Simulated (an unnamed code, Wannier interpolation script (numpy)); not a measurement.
# FeNi: cost and accuracy of the Hall conductivities, part 2 of 2

Aim: repeat the whole chain for FeNi with tighter settings, and see what each step buys.

unnamed code; PBE, plane waves, spinors with spin–orbit coupling; Wannier interpolation.

So far. Step 5 (The state with spin–orbit coupling, the unnamed code): Against the run before, the free energy moves by -740 meV an atom.

## (7) Sums over the zone

Level of this step: Wannier interpolation of PBE plane-wave DFT on spinors with spin-orbit coupling, norm-conserving fully relativistic potentials; rigid bands, intrinsic parts; majority spin along the axis (Wannier interpolation script (numpy)).

The script again builds its own model from the overlaps and sums it.

Input file berry.in:

```
seed = w
model = projections
fermi_energy = 18.00445
temperature = 200
threads = 2
electrons = 18
moments = -0.000 -0.000 2.657  0.000 0.000 0.724
meshes = 15 15 12  30 30 24  50 50 40
reduce_mesh = true
outer_window = 9.1 64.36
frozen_window = 9.1 21.00
subspace_iterations = 15
spread_steps = 150
start = atomic
l_leaves_out = 2 5  # p shells of the metals
broadening = 0.1
plane = -0.5 -0.0 -0.5  1 0 0  0 0 1
plane_points = 61
node_window = 0.2
node_mesh = 14
tight_binding_limit = true
bands_file = bands.tsv
path = 0 0 0  0 0.5 0  0.5 0.5 0  0 0 0  0 0 0.5  0 0.5 0.5
check_window = 1.5
```

Started as:

```bash
$ python berry.py berry.in
```

Numbers of over 12 decimals in the logs are rounded to 6 here.

What it wrote:

```text
Wannier interpolation of Berry-phase quantities

 bands 88, functions 36, k-points 100 (5 5 4), neighbours 6
 states in the outer window: 58 to 71; frozen: 20 to 24
 subspace: Omega_I = 20.0271 A^2 after 15 iterations; least singular value of the projections 7.46e-02; spread descent 30 steps; share on the trial orbitals 0.9902
 total spread 32.5940 A^2
   n      centre (A)                     spread (A^2)
   1    0.0000    0.0000    0.0000     1.3694
   2    0.0000    0.0000    0.0000     1.3966
   3    0.0000    0.0000    0.0000     1.5560
   4    0.0000    0.0000    0.0000     1.5925
   5    0.0000    0.0000    0.0000     1.5449
   6    0.0000    0.0000    0.0000     1.5904
[...]
sums are averaged over 16 operations of the point group (8 with time reversal)
 Fermi level of the model for 18 electrons at 200 K: 18.0718 eV (+67 meV from the typed one)

 bands on the path within 1.5 eV of the Fermi level: miss against the run's own, r.m.s. 14.3 meV, largest 107 meV (1459 levels)
 model ready after 10 s

 anomalous Hall conductivity at the Fermi level (S/cm)
   mesh            T = 0: yz          zx          xy    |  T: yz          zx          xy       seconds   points summed
   15   15   12          0.0         0.0      -155.3  |         0.0         0.0      -168.7       3.5      2700
   30   30   24          0.0         0.0      -123.5  |         0.0         0.0      -217.1       4.9      4000
   50   50   40          0.0         0.0      -294.0  |         0.0         0.0      -159.8      15.6     12600
 mesh 15 15 12: spin Hall z:xy x:yz y:zx      95.7     631.0      95.7; orbital    1743.1    2034.3    1611.7; Nernst   0.000   0.000  -0.801
 mesh 30 30 24: spin Hall z:xy x:yz y:zx      94.2     314.6     252.6; orbital    1690.2    1947.5    1603.9; Nernst   0.000   0.000  -1.912
 mesh 50 50 40: spin Hall z:xy x:yz y:zx     114.1     215.4     177.4; orbital    1680.7    1974.8    1622.3; Nernst   0.000   0.000  -0.184
 without the off-diagonal position elements, mesh 30 30 24, at T:         0.0         0.0      -211.5
 largest part removed by the averaging on the shifted mesh 15 15 12 (noise of model and mesh): ahc 14, shc 398, ohc 92

 at the Fermi level, T = 200 K: states below 18.007, density of states 1.348 /eV a cell
 anomalous Nernst conductivity yz zx xy (A/(m K)):     0.000     0.000    -0.184
 plasma energies xx yy zz (eV):    6.561    6.561    6.162
 spin moment of the model (muB):    0.000    0.000    3.373
 orbital moment about the atoms (muB):   0.0000   0.0000   0.1026
 spin Hall conductivity ((hbar/e) S/cm); rows current, columns field
   x         0.0        0.0        0.0
             0.0        0.0      215.4
             0.0     -177.4        0.0
   y         0.0        0.0     -215.4
             0.0        0.0        0.0
           177.4        0.0        0.0
   z         0.0      114.1        0.0
          -114.1        0.0        0.0
             0.0        0.0        0.0
 orbital (atom-centred) Hall conductivity ((hbar/e) S/cm); rows current, columns field
   x         0.0        0.0        0.0
             0.0        0.0     1974.8
             0.0    -1622.3        0.0
   y         0.0        0.0    -1974.8
             0.0        0.0        0.0
          1622.3        0.0        0.0
   z         0.0     1680.7        0.0
         -1680.7        0.0        0.0
             0.0        0.0        0.0
[...]
curvature map on 61 x 61 points: largest |Omega| x y z (A^2)        1.5        0.0      207.6

 touching points of neighbouring bands within 0.2 eV: 6 found (6 s; the search isn't exhaustive)
    k (fractional)              lower band  E-EF (eV)  Chern number
   0.1501  -0.4961   0.0000       17       0.066 line or unresolved
  -0.4961   0.1501   0.0000       17       0.066 line or unresolved
  -0.1500  -0.4977   0.0000       17       0.066 line or unresolved
  -0.4977  -0.1500   0.0000       17       0.066 line or unresolved
   0.1654  -0.4516   0.0000       17       0.141 line or unresolved
  -0.4516   0.1654   0.0000       17       0.141 line or unresolved

 done after 49 s
```

The job ended after 50 s (2 threads of Arm Neoverse V2, shared host; peak memory 0.43 GiB).

Counting electrons on the dense mesh moves the Fermi energy by +67 meV from the typed one; the mesh and smearing of the self-consistent run and the miss of the model all enter. All sums of the script use the moved value.

The model follows the run's bands within 1.5 eV of the Fermi energy to 14 meV r.m.s. and 107 meV at worst, inside the 50 and 400 meV that were set as limits.

On the meshes from coarse to fine the Hall conductivity along the spin axis at 200 K reads -169, -217 and -160 S/cm. The last step changes it by about 36 %, so the sum is not converged.

On the meshes from coarse to fine the spin Hall component z:xy at 200 K reads 96, 94 and 114 (hbar/e) S/cm. The last step changes it by about 17 %, so the sum is not converged.

## (8) The state with spin–orbit coupling, the unnamed code

The chain is run anew with the cutoff, the self-consistent mesh, the Wannier mesh and the top of the frozen window raised together, so their effects aren't told apart.

Starting order: parallel moments, majority spin along (0.00, 0.00, 1.00).

Input file input.yaml:

```yaml
crystal:
  lattice:
    - [2.533, 0.0, 0.0]
    - [0.0, 2.533, 0.0]
    - [0.0, 0.0, 3.582]
  atoms:
    - { symbol: Fe, position: [0.0, 0.0, 0.0], spin: 2.8, spin_axis: [0.0, 0.0, 1.0] }
    - { symbol: Ni, position: [0.5, 0.5, 0.5], spin: 1.0, spin_axis: [0.0, 0.0, 1.0] }
kpoints:
  mp_grid: { grid: [10, 10, 8] }
  band_path:
    path:
      - [0.0, 0.0, 0.0]
      - [0.0, 0.5, 0.0]
      - [0.5, 0.5, 0.0]
      - [0.0, 0.0, 0.0]
      - [0.0, 0.0, 0.5]
      - [0.0, 0.5, 0.5]
    npoints: 15
scf:
  occupations: { method: fermi_dirac, width: 0.05 }
  n_extra_bands: 20
  max_iter: 120
hamiltonian:
  xc: pbe
  pseudopotentials: { kind: nc_fr }
magnetization:
  noncollinear: true
  spin_orbit: true
basis:
  ecutwfc: 1330.0
output:
  write_bands: true
  eigenvalues: true
checkpoint:
  write: ck
```

Started as:

```bash
$ dft run input.yaml --threads 2 --pin off --max-ram 5120MiB --backend cpu --events-out ev --progress --plain --runs-dir out
```

What it wrote:

```text
[...]
Crystal: 2 atoms, lattice volume = 22.982 Å³
Basis set: ecut = 1330 eV, 2509 PW (Γ)
Bands: 54, of which v1, the nominal top of the filled ones, is band 34 counted from 1 (33 counted from 0)
Symmetry: 8 space group operations + 8 with time reversal
[...]
k-points: 105 of 800 (time reversal used)
[...]
k-point 0: bands = [... 30 lower, 17.2768, 17.4197, 17.4983, 17.6731, 18.5320, 19.7754, 19.8523, 20.2543, ... 16 higher]
  k-point 1: bands = [... 30 lower, 17.2520, 17.3139, 17.3982, 17.6746, 18.3496, 19.3945, 19.6726, 19.7442, ... 16 higher]
  k-point 2: bands = [... 30 lower, 17.0269, 17.1214, 17.1888, 17.6714, 17.6729, 17.6883, 18.9672, 19.4060, ... 16 higher]
  k-point 104: bands = [... 30 lower, 17.2914, 17.3541, 17.6858, 18.4665, 19.4067, 20.5452, 25.5055, 25.5543, ... 16 higher]
[key lines of the parts left out:]
SCF converged after 16 iterations
Magnetization: |M| = 3.3734 μB,  M = (+0.0000, -0.0000, +3.3734) μB
Free energy (F): -7975.607657 eV
Fermi energy:    18.073571 eV
```

It took 2.1 min on 2 threads; peak memory 1 GiB.

Numbers from this step:

- Fermi energy: 18.07 eV
- magnetization: 3.373 μB

The run ends ferromagnetic, in the typed pattern.

Against the run before, the free energy moves by -75 meV an atom.

## (9) The Wannier set

The Wannier step is made anew for this run.

Trial orbitals: Fe 4s, Fe 4p, Fe 3d, Ni 4s, Ni 4p and Ni 3d (36 spinor functions). The windows are counted from the Fermi energy of the run before: outer to 48.0 eV above it, frozen to 4.0 eV.

input.yaml, the sections that differ from step 8:

```yaml
kpoints:
  mp_grid: { grid: [10, 10, 8] }
checkpoint:
  read: ck
  post_process_only: true
output:
  wannier:
    kmesh: [7, 7, 5]
    projections:
      - { species: Fe, l: s, shell: 4 }
      - { species: Fe, l: p, shell: 4 }
      - { species: Fe, l: d, shell: 3 }
      - { species: Ni, l: s, shell: 4 }
      - { species: Ni, l: p, shell: 4 }
      - { species: Ni, l: d, shell: 3 }
    seedname: w
    disentanglement:
      window: [9.11, 66.07]
      frozen_window: [9.11, 22.07]
      conv_tol: 1.0e-07
      mix: 1.0
    minimise: true
    conv_tol: 1.0e-05
    max_iter: 1500
    write_tb: true
    ahc: { kmesh: [21, 21, 15], sigma_tolerance_s_per_cm: 10.0 }
# crystal, scf, hamiltonian, magnetization, basis: as in step 8
```

What it wrote:

```text
[...]
Fe: the file doesn't list 4p, so it is added from the neutral free atom
Ni: the file doesn't list 4p, so it is added from the neutral free atom
[...]
Crystal: 2 atoms, lattice volume = 22.982 Å³
Basis set: ecut = 1330 eV, 2509 PW (Γ)
Bands: 54, of which v1, the nominal top of the filled ones, is band 34 counted from 1 (33 counted from 0)
Symmetry: 8 space group operations + 8 with time reversal
[...]
k-point 0: bands = [... 30 lower, 17.2768, 17.4197, 17.4983, 17.6731, 18.5320, 19.7754, 19.8523, 20.2543, ... 16 higher]
  k-point 1: bands = [... 30 lower, 17.2520, 17.3139, 17.3982, 17.6746, 18.3496, 19.3945, 19.6726, 19.7442, ... 16 higher]
  k-point 2: bands = [... 30 lower, 17.0269, 17.1214, 17.1888, 17.6714, 17.6729, 17.6883, 18.9672, 19.4060, ... 16 higher]
  k-point 104: bands = [... 30 lower, 17.2914, 17.3541, 17.6858, 18.4665, 19.4067, 20.5452, 25.5055, 25.5543, ... 16 higher]
[...]
[key lines of the parts left out:]
Magnetization: |M| = 3.3734 μB,  M = (+0.0000, -0.0000, +3.3734) μB
Free energy (F): -7975.607657 eV
Fermi energy:    18.073571 eV
```

Wall time 5.9 min (2 threads); peak memory 3.2 GiB; 12 min of CPU time.

Read from the output:

```yaml
gauge_invariant_spread: 20.53 Å²
total_spread: 26.20 Å²
line_searches_of_the_spread: 43
subspace_iterations: 67
mean_miss_of_frozen_states_between_mesh_points: 0.003671 eV
```

The run warns that some states missed the solver's threshold; the test on the path below shows whether that reached the model.

## (10) Interpolation on dense meshes

The script again builds its own model from the overlaps and sums it.

Input file berry.in:

```
seed = w
model = projections
fermi_energy = 18.07357
temperature = 200
threads = 2
electrons = 18
moments = -0.000 -0.000 2.647  -0.000 -0.000 0.715
meshes = 14 14 10  35 35 25  49 49 35
reduce_mesh = true
outer_window = 9.11 66.06
frozen_window = 9.11 22.07
subspace_iterations = 15
spread_steps = 150
start = atomic
broadening = 0.1
plane = -0.5 -0.0 -0.5  1 0 0  0 0 1
plane_points = 61
node_window = 0.2
node_mesh = 14
tight_binding_limit = true
bands_file = bands.tsv
path = 0 0 0  0 0.5 0  0.5 0.5 0  0 0 0  0 0 0.5  0 0.5 0.5
check_window = 1.5
```

Started as:

```bash
$ python berry.py berry.in
```

What it wrote:

```text
Wannier interpolation of Berry-phase quantities

 bands 87, functions 36, k-points 245 (7 7 5), neighbours 6
 states in the outer window: 58 to 70; frozen: 20 to 24
 subspace: Omega_I = 20.5306 A^2 after 15 iterations; least singular value of the projections 7.27e-02; spread descent 20 steps; share on the trial orbitals 0.9921
 total spread 33.6483 A^2
   n      centre (A)                     spread (A^2)
   1    0.0000    0.0000    0.0000     1.4432
   2    0.0000    0.0000    0.0000     1.4724
   3    0.0000    0.0000    0.0000     1.6092
   4    0.0000    0.0000    0.0000     1.6567
   5    0.0000    0.0000    0.0000     1.6159
   6    0.0000    0.0000    0.0000     1.6712
[...]
sums are averaged over 16 operations of the point group (8 with time reversal)
 Fermi level of the model for 18 electrons at 200 K: 18.0737 eV (+0 meV from the typed one)

 bands on the path within 1.5 eV of the Fermi level: miss against the run's own, r.m.s. 5.9 meV, largest 44 meV (1472 levels)
 model ready after 19 s

 anomalous Hall conductivity at the Fermi level (S/cm)
   mesh            T = 0: yz          zx          xy    |  T: yz          zx          xy       seconds   points summed
   14   14   10          0.0         0.0      -190.8  |         0.0         0.0      -172.6       2.7      1960
   35   35   25          0.0         0.0      -170.6  |         0.0         0.0      -152.2       5.7      4410
   49   49   35          0.0         0.0      -189.6  |         0.0         0.0      -168.6      12.9      9800
 mesh 14 14 10: spin Hall z:xy x:yz y:zx      95.7     143.8     345.4; orbital    1451.5    2122.4    1773.0; Nernst   0.000   0.000  -0.388
 mesh 35 35 25: spin Hall z:xy x:yz y:zx      91.5     265.1     157.8; orbital    1398.3    2149.6    1769.1; Nernst   0.000   0.000  -0.411
 mesh 49 49 35: spin Hall z:xy x:yz y:zx     112.8     247.8     146.7; orbital    1394.4    2168.1    1759.7; Nernst   0.000   0.000  -0.384
 without the off-diagonal position elements, mesh 35 35 25, at T:         0.0         0.0      -146.3
 largest part removed by the averaging on the shifted mesh 14 14 10 (noise of model and mesh): ahc 12, shc 260, ohc 400

 at the Fermi level, T = 200 K: states below 17.998, density of states 1.273 /eV a cell
 anomalous Nernst conductivity yz zx xy (A/(m K)):     0.000     0.000    -0.384
 plasma energies xx yy zz (eV):    6.415    6.415    6.213
 spin moment of the model (muB):    0.000    0.000    3.362
 orbital moment about the atoms (muB):   0.0000   0.0000   0.1034
 spin Hall conductivity ((hbar/e) S/cm); rows current, columns field
   x         0.0        0.0        0.0
             0.0        0.0      247.8
             0.0     -146.7        0.0
   y         0.0        0.0     -247.8
             0.0        0.0        0.0
           146.7        0.0        0.0
   z         0.0      112.8        0.0
          -112.8        0.0        0.0
             0.0        0.0        0.0
 orbital (atom-centred) Hall conductivity ((hbar/e) S/cm); rows current, columns field
   x         0.0        0.0        0.0
             0.0        0.0     2168.1
             0.0    -1759.7        0.0
   y         0.0        0.0    -2168.1
             0.0        0.0        0.0
          1759.7        0.0        0.0
   z         0.0     1394.4        0.0
         -1394.4        0.0        0.0
             0.0        0.0        0.0
[...]
curvature map on 61 x 61 points: largest |Omega| x y z (A^2)        1.5        0.0      120.2

 touching points of neighbouring bands within 0.2 eV: 9 found (14 s; the search isn't exhaustive)
    k (fractional)              lower band  E-EF (eV)  Chern number
  -0.4955  -0.1389   0.0000       17      -0.012 line or unresolved
  -0.1389  -0.4955   0.0000       17      -0.012 line or unresolved
   0.2302  -0.2604   0.0000       18       0.151 line or unresolved
  -0.2604   0.2302   0.0000       18       0.151 line or unresolved
   0.1440  -0.4711   0.0000       17       0.015 line or unresolved
  -0.4711   0.1440   0.0000       17       0.015 line or unresolved
  -0.2274  -0.2673   0.0000       18       0.158 line or unresolved
  -0.2673  -0.2274   0.0000       18       0.158 line or unresolved
   0.2414   0.2444   0.0000       18       0.144 line or unresolved

 done after 68 s
```

Wall time 69 s (2 threads); peak memory 0.97 GiB.

The model follows the run's bands within 1.5 eV of the Fermi energy to 5.9 meV r.m.s. and 44 meV at worst, inside the 50 and 400 meV that were set as limits.

On the meshes from coarse to fine the Hall conductivity along the spin axis at 200 K reads -173, -152 and -169 S/cm. The last step changes it by about 10 %.

On the meshes from coarse to fine the spin Hall component z:xy at 200 K reads 96, 92 and 113 (hbar/e) S/cm. The last step changes it by about 19 %, so the sum is not converged.

## (11) Side by side

```
                                run  Hall conductivity along the spin axis (S/cm)  spin Hall conductivity ((hbar/e) S/cm)  miss along the path near the Fermi energy, r.m.s. (eV)  core-minutes
   930 eV, SCF 7×7×5, Wannier 5×5×3                                          -148                                      95                                                  0.0237           6.5
  1070 eV, SCF 8×8×6, Wannier 5×5×4                                          -160                                     114                                                  0.0143           9.6
1330 eV, SCF 10×10×8, Wannier 7×7×5                                          -169                                     113                                                 0.00587            18
```

The runs together. Anomalous Hall conductivity against shift of the Fermi energy, zero at the neutral filling:

```
shift of the Fermi energy (eV)  930 eV, SCF 7×7×5, Wannier 5×5×3 (S/cm)  1070 eV, SCF 8×8×6, Wannier 5×5×4 (S/cm)  1330 eV, SCF 10×10×8, Wannier 7×7×5 (S/cm)
                          -1.4                                      910                                       745                                         679
                          -1.2                                     -173                                      -449                                        -524
                          -1.0                                    -3167                                     -3445                                       -3019
                          -0.8                                    -1325                                     -1712                                       -1494
                          -0.6                                     -830                                      -701                                        -774
                          -0.4                                     -585                                      -691                                        -741
                          -0.2                                     -258                                      -251                                        -260
                           0.0                                     -148                                      -160                                        -169
                           0.2                                    -27.1                                     -78.3                                        -108
                           0.4                                     14.9                                       7.6                                        -4.2
                           0.6                                      161                                       263                                         360
                           0.8                                      238                                       476                                         349
                           1.0                                     -143                                      -194                                        -401
                           1.2                                      473                                       543                                         508
                           1.4                                     -221                                      -406                                        -271
```

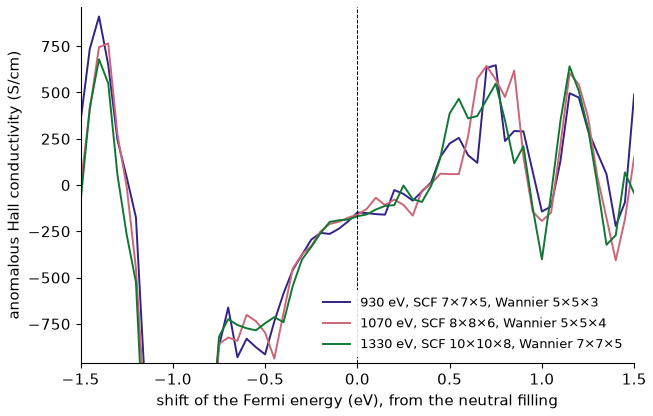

Anomalous Hall conductivity, plotted against shift of the Fermi energy.

## (12) Results

```json
{"Hall conductivity along the spin axis, 930 eV, SCF 7×7×5, Wannier 5×5×3": "-148 S/cm", "Hall conductivity along the spin axis, 1070 eV, SCF 8×8×6, Wannier 5×5×4": "-160 S/cm, in doubt", "Hall conductivity along the spin axis, 1330 eV, SCF 10×10×8, Wannier 7×7×5": "-169 S/cm"}
```

From the first to the last of the runs compared the Hall conductivity along the spin axis goes from -148 to -169 S/cm, at 2.8 times the cost; the last two runs differ by about 9, less than the last mesh step of their own sums (57), so at the Fermi energy no effect of these settings is shown. In doubt for 930 eV, SCF 7×7×5, Wannier 5×5×3: the spin Hall value (not converged in the mesh; on the coarsest mesh the averaging over the point group removed a part that isn't small against it). In doubt for 1070 eV, SCF 8×8×6, Wannier 5×5×4: the Hall value (not converged in the mesh) and the spin Hall value (not converged in the mesh; on the coarsest mesh the averaging over the point group removed a part that isn't small against it). In doubt for 1330 eV, SCF 10×10×8, Wannier 7×7×5: the spin Hall value (not converged in the mesh; on the coarsest mesh the averaging over the point group removed a part that isn't small against it). The key l_leaves_out is set in some of the runs alone, so the orbital Hall values in their logs rest on different operators. The spin Hall value goes 95? → 114? → 113? (? marks a value in doubt). Even the last cutoff lies under the one recommended for the potentials. The net moment goes 3.34 → 3.40 → 3.37 μB, and the miss along the path 24 → 14 → 5.9 meV. Only the intrinsic part is computed; wherever there are carriers, scattering adds side-jump and skew parts of either sign. The typed magnetic state was kept; it was not shown to be the lowest, and a real sample may order otherwise.

[Logs and program files are shortened in this print: banners, set-up blocks, solver, clock and traceback lines can be left out without a mark of their own.]

[Logs are printed without paths, hosts, clocks, repeated set-up lines and the standing remarks that a program may print on its own settings, such as how far it seeks lower states.]

[Hosts, paths, dates, database ids (printed as entryN), source tags and the programs' standing remarks are cut or masked in the printed files.]

[Where a cell is said to come from a database of computed structures, the database is the Materials Project.]

[Lattice constants of own cells that a recipe calls measured were typed without a cited source.]
